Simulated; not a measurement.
# Run report: SrZn2As2, single-point calculation

- system: SrZn2As2 (P-3m1, 5 atoms in the cell)
- method: DFT r2SCAN, scalar-relativistic, plane waves, PAW, no spin polarisation

The structure derives from a Materials Project entry. Figures and captions count atoms from 1; the log counts them from 0 in places.

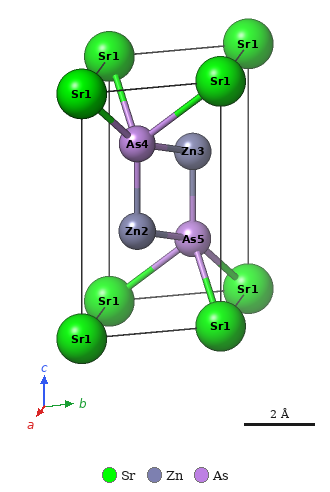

The structure (ball-and-stick view of the cell of the calculation, seen slightly off an axis; atoms are numbered from 1 in the order of the input). An atom can appear more than once, as a periodic image. Near neighbours in the periodic cell (some may lie outside the picture): Sr has 6 As at 3.14 Å; Zn has 4 As at 2.54 to 2.59 Å; As has 3 Sr at 3.14 Å and 4 Zn at 2.54 to 2.59 Å.

**Input**
```yaml
crystal:
  lattice:
    - [4.2158774965, 0.0, 0.0]
    - [-2.1079387482, 3.6510570112, 0.0]
    - [0.0, 0.0, 7.27099062]
  atoms:
    - { symbol: Sr, position: [0.0, 0.0, 0.0] }
    - { symbol: Zn, position: [0.66666667, 0.33333333, 0.37131616] }
    - { symbol: Zn, position: [0.33333333, 0.66666667, 0.62868384] }
    - { symbol: As, position: [0.66666667, 0.33333333, 0.72789612] }
    - { symbol: As, position: [0.33333333, 0.66666667, 0.27210388] }
basis:
  ecutwfc: 500
  fft_grid_basis: typed
kpoints:
  mp_grid: { grid: [9, 9, 6] }
hamiltonian:
  xc: r2scan
  pseudopotentials: { kind: paw }
scf:
  occupations: { method: gaussian, width: 0.05 }
output:
  forces: true
  stress: true
  eigenvalues: true
  bader: true
  write_density: true
  volumetric_format: npy
  elf: true
```

Hardware: 2 threads of Arm Neoverse N1, 98 GiB of memory available, shared host.

Launched with:
```bash
dft run input.yaml --threads 2 --pin off --max-ram 4096MiB --backend cpu --events-out ev --progress --plain --runs-dir out
```

**Output**
```
Engine: dft, aarch64-unknown-linux-gnu
Pseudopotentials: kind: paw
Pseudopotential: Sr, paw, valence charge 10, recommended cutoff 500 eV (meta_gga), Sr.paw
Pseudopotential: Zn, paw, valence charge 12, recommended cutoff 500 eV (meta_gga), Zn.paw
Pseudopotential: As, paw, valence charge 15, recommended cutoff 500 eV (meta_gga), As.paw
Functional definition: r2SCAN
  parameter k0 = 0.174
  parameter k1 = 0.065
  parameter a1 = 4.9479
  exchange = r2scan_x(k0 = k0, k1 = k1, a1 = a1)
  correlation = r2scan_c
Crystal: 5 atoms, lattice volume = 111.918 Å³
Basis set: ecut = 500 eV, 2901 PW (Γ), exchange–correlation on 128×128×216 points (64 copies of the dense FFT grid, shifted against one another)
Bands: 39, of which v1, the nominal top of the filled ones, is band 32 counted from 1 (31 counted from 0)
Symmetry: 12 space group operations
Space group: P-3m1 (ITA 164), of the structure as read, at distance tolerance 4.8e-5 Å
k-points: 62 of 486
Non-local potential: Sr, projectors of the file, l = 0: 3, l = 1: 2, l = 2: 2
Non-local potential: Zn, projectors of the file, l = 0: 2, l = 1: 2, l = 2: 3, l = 3: 1
Non-local potential: As, projectors of the file, l = 0: 2, l = 1: 2, l = 2: 3, l = 3: 1
PAW form: soft (Blöchl's): semilocal exchange-correlation on the pseudo side does not see the compensation charge
PAW frozen core: Sr, regenerated for the run's functional (the file was generated under x = pbe(κ = 0.804, μ = 0.2195149727645171), c = pbe(β = 0.06672455060314922))
PAW frozen core: Zn, regenerated for the run's functional (the file was generated under x = pbe(κ = 0.804, μ = 0.2195149727645171), c = pbe(β = 0.06672455060314922))
PAW frozen core: As, regenerated for the run's functional (the file was generated under x = pbe(κ = 0.804, μ = 0.2195149727645171), c = pbe(β = 0.06672455060314922))
PAW one-centre angular grid: Sr, 302 points (default); XC on 160 Gauss nodes
PAW one-centre angular grid: Zn, 590 points (default); XC on 261 of its mesh's 2673 points in the sphere
PAW one-centre angular grid: As, 590 points (default); XC on 160 Gauss nodes
Initial density: superposition of atomic densities (neutral atoms: chi_scale 0, normalization atom), corrected by the library's trained network
Initial wavefunctions: pseudopotential atomic-orbital guess
Functional: x = r2scan, c = r2scan; τ floored in thin density (d = 2e-4 eV/Å³)
SCF iter   1: F=—  HF=-19939.665554 eV  |F-HF|=—  |Δ(HF+E_count)|=         —  Δρ=1.33e-2  dr2=1.52e-1  dr2_τ=1.35e-2  ethr=1.77e-3  ⟨swp⟩=8.5  Hψ=11930  notcnv=0  defer=8
preconditioner: auto → Resta (q_TF=auto, 2.486 Å⁻¹)  ε∞=4.6  [insulator: Δε(μ)=0.700 eV  Ē_g=12.029 eV  σ=0.050 eV  W_gap=1.00  n_scr=34 (ndim 8)  ℏωp=22.7 eV  f_vac=0.025  D(μ)=0.00/eV (n_scr^D=0)  ε∞_Penn≈4.6]
SCF iter   2: F=—  HF=-19939.705032 eV  |F-HF|=—  |Δ(HF+E_count)|=   3.95e-2  Δρ=2.46e-3  dr2=1.04e-2  dr2_τ=7.81e-4  ethr=2.38e-4  ⟨swp⟩=3.0  Hψ=4544  notcnv=0  defer=124
SCF iter   3: F=—  HF=-19939.700621 eV  |F-HF|=—  |Δ(HF+E_count)|=   4.41e-3  Δρ=2.97e-3  dr2=7.73e-3  dr2_τ=1.02e-4  ethr=1.63e-5  ⟨swp⟩=2.0  Hψ=3586  notcnv=0  defer=124
SCF iter   4: F=—  HF=-19939.699930 eV  |F-HF|=—  |Δ(HF+E_count)|=   6.91e-4  Δρ=9.57e-4  dr2=1.59e-3  dr2_τ=2.06e-5  ethr=1.21e-5  ⟨swp⟩=2.6  Hψ=4270  notcnv=0  defer=124
SCF iter   5: F=—  HF=-19939.699600 eV  |F-HF|=—  |Δ(HF+E_count)|=   3.30e-4  Δρ=2.77e-4  dr2=1.28e-4  dr2_τ=3.24e-6  ethr=2.49e-6  ⟨swp⟩=2.0  Hψ=4214  notcnv=0  defer=124
SCF iter   6: F=—  HF=-19939.699635 eV  |F-HF|=—  |Δ(HF+E_count)|=   3.48e-5  Δρ=1.00e-4  dr2=1.63e-5  dr2_τ=4.42e-7  ethr=2.01e-7  ⟨swp⟩=3.0  Hψ=4290  notcnv=0  defer=124
SCF iter   7: F=—  HF=-19939.699640 eV  |F-HF|=—  |Δ(HF+E_count)|=   4.66e-6  Δρ=3.28e-5  dr2=1.21e-6  dr2_τ=3.98e-8  ethr=2.55e-8  ⟨swp⟩=3.0  Hψ=4309  notcnv=0  defer=124
SCF iter   8: F=-19939.699640 eV  HF=-19939.699640 eV  |F-HF|=6.99e-9  |Δ(HF+E_count)|=   5.34e-7  Δρ=5.55e-6  dr2=6.18e-8  dr2_τ=3.51e-9  ethr=1.56e-10  ⟨swp⟩=10.4  Hψ=12744  notcnv=0
SCF 1 converged in 8 iterations: F = -19939.699640 eV  dr2 = 6.18e-8
  greatest PAW one-centre occupation: 0.999 electrons in one spin orbital (limit 2), on the As atom at site 4 (counted from 0), in its partial waves of l = 2
```

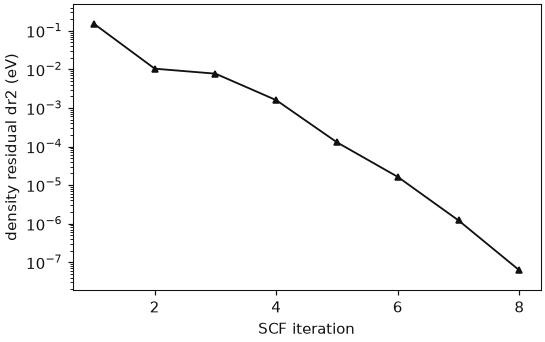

Convergence of the self-consistent field: density residual dr2 against the SCF iteration. The residual falls at every step.

```
SCF converged after 8 iterations
Free energy (F): -19939.699640 eV
Harris-Foulkes:  -19939.699640 eV  (|F-HF|=6.99e-9)
Internal energy: -19939.699640 eV  (E = F + TS)
E sigma→0 (E₀):  -19939.699640 eV
Fermi energy:    9.437441 eV
--- Per-component energies (eV) ---
  E_band       = -537.539573
  E_kinetic    = 715.042940
  E_local      = -8247.970611  (includes V_loc(G=0)·N_el)
  E_nonlocal   = 95.260401
  E_hartree    = 3876.293974
  E_xc         = -561.445774
  E_vxc        = -455.437510  (∫ρ·V_xc dr)
  E_paw        = -10110.303605  (= ΣΔE_a)
  E_vpaw       = -420.975809  (= ΣTr[D̂ρ^β])
  E_aug_tail   = -0.000109  (compensation charges beyond the density's cutoff)
  E_vtau       = 23.952240  (kinetic-family band-sum trace: ∫τ·v_τ [+ j·A + Jᵃ·Aᵃ] dr)
  E_ewald      = -5703.150767
  E_core_change = -3.426089  (= ΣΔE_core)
  E_smearing   = -0.000000  (= −TS)
  E_closure    = -0.000000  (closes the sum)
  Σ components = -19939.699640   (vs F -19939.699640, Δ=0.00e0)
--- Forces (eV/Å), atoms counted from 1 ---
  atom   1  Sr     0.00000000     0.00000000     0.00000000
  atom   2  Zn     0.00000000     0.00000000     0.00053368
  atom   3  Zn    -0.00000000    -0.00000000    -0.00053368
  atom   4  As     0.00000000     0.00000000    -0.00812995
  atom   5  As    -0.00000000    -0.00000000     0.00812995
  max |Σ_I F_I| component: 1.85e-17 eV/Å
--- Stress (GPa, compression-positive) ---
       -0.070864      -0.000000       0.000000
       -0.000000      -0.070864      -0.000000
        0.000000      -0.000000      -0.028453
  P = ⅓ Tr σ = -0.0567 GPa (-0.567 kbar)
--- Band table (eV; the first three rows and the last of 62) ---
  k-point 0: bands = ["-27.4877", "-26.4916", "-26.4916", "-26.4914", "-26.4914", "-26.4770", "-26.4769", "-26.4754", "-26.4754", "-26.4750", "-26.4750", "-9.0192", "-8.8468", "-8.8468", "-3.2415", "-2.0572", "1.4775", "1.4775", "1.5366", "1.5366", "1.7346", "1.7346", "1.7510", "1.8223", "1.9359", "1.9359", "3.8901", "7.7599", "7.7599", "8.9312", "9.0772", "9.0772", "9.7985", "10.3797", "11.5037", "12.4486", "12.4486", "13.1384", "13.1384"]
  k-point 1: bands = ["-27.4877", "-26.4916", "-26.4916", "-26.4913", "-26.4913", "-26.4770", "-26.4769", "-26.4754", "-26.4754", "-26.4750", "-26.4750", "-9.0202", "-8.8467", "-8.8467", "-3.1867", "-2.1329", "1.4760", "1.4760", "1.5378", "1.5378", "1.6993", "1.7356", "1.7356", "1.8275", "1.9350", "1.9350", "4.1000", "7.8210", "7.8210", "8.3148", "8.9477", "8.9477", "9.7993", "10.8801", "11.6887", "12.5085", "12.5085", "13.1409", "13.1409"]
  k-point 2: bands = ["-27.4877", "-26.4916", "-26.4916", "-26.4913", "-26.4913", "-26.4769", "-26.4769", "-26.4753", "-26.4753", "-26.4751", "-26.4751", "-9.0223", "-8.8467", "-8.8467", "-3.0466", "-2.3141", "1.4732", "1.4732", "1.5403", "1.5403", "1.6196", "1.7377", "1.7377", "1.8303", "1.9330", "1.9330", "4.5831", "7.4242", "7.9948", "7.9948", "8.6517", "8.6517", "9.8195", "11.1240", "12.4479", "12.4479", "12.5289", "13.5626", "13.5626"]
  k-point 61: bands = ["-27.4747", "-26.4913", "-26.4912", "-26.4912", "-26.4895", "-26.4765", "-26.4765", "-26.4756", "-26.4753", "-26.4753", "-26.4740", "-9.0131", "-9.0131", "-8.9227", "-1.9268", "-1.9268", "1.6156", "1.6306", "1.6306", "1.6700", "1.6787", "1.7415", "1.7415", "1.8697", "2.0492", "2.0492", "3.9671", "3.9671", "5.2692", "6.2961", "7.0970", "7.0970", "11.4727", "11.4727", "13.9681", "14.0630", "14.2416", "14.2416", "15.5040"]
--- Bader charges: 5 sites ---
  site symbol  charge [e]  shift [e]
     0     Sr      1.4291     0.0000
     1     Zn      0.5595     0.0026
     2     Zn      0.5595     0.0026
     3     As     -1.2741     0.0026
     4     As     -1.2740     0.0026
  estimated error of the sums over rays = 4.6e-4 e
```

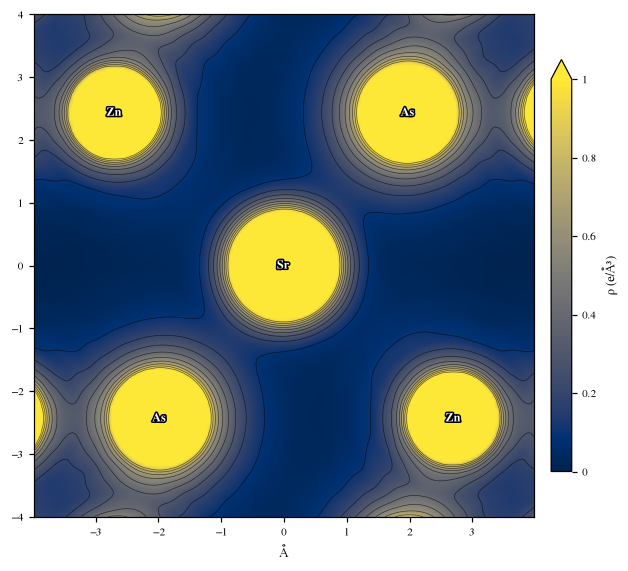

Valence pseudo-density on the (110) plane of the conventional cell. The section cuts through Sr, Zn and As sites. Sr–As (3.14 Å): the density is about 0.15 e/Å³ at the midpoint. Away from the nuclei the density in this plane falls to 0.01 e/Å³ at its lowest. Core electrons are frozen (PAW), so the fields are smoothed inside the atomic spheres.

**Key numbers**

```json
{"quantity": "outcome", "value": "converged"}
{"quantity": "space group (tolerance 0.01 Å)", "value": "P-3m1 (164)"}
{"quantity": "electrons treated", "value": "64"}
{"quantity": "free energy", "value": "−19939.6996 eV"}
{"quantity": "Fermi energy", "value": "9.437 eV"}
{"quantity": "gap on the k-point mesh", "value": "0.72 eV"}
{"quantity": "pressure", "value": "−0.06 GPa"}
{"quantity": "largest force (length of the vector)", "value": "0.008 eV/Å"}
{"quantity": "wall time", "value": "76 s (CPU time 2.5 min)"}
{"quantity": "peak memory", "value": "0.76 GiB"}
```
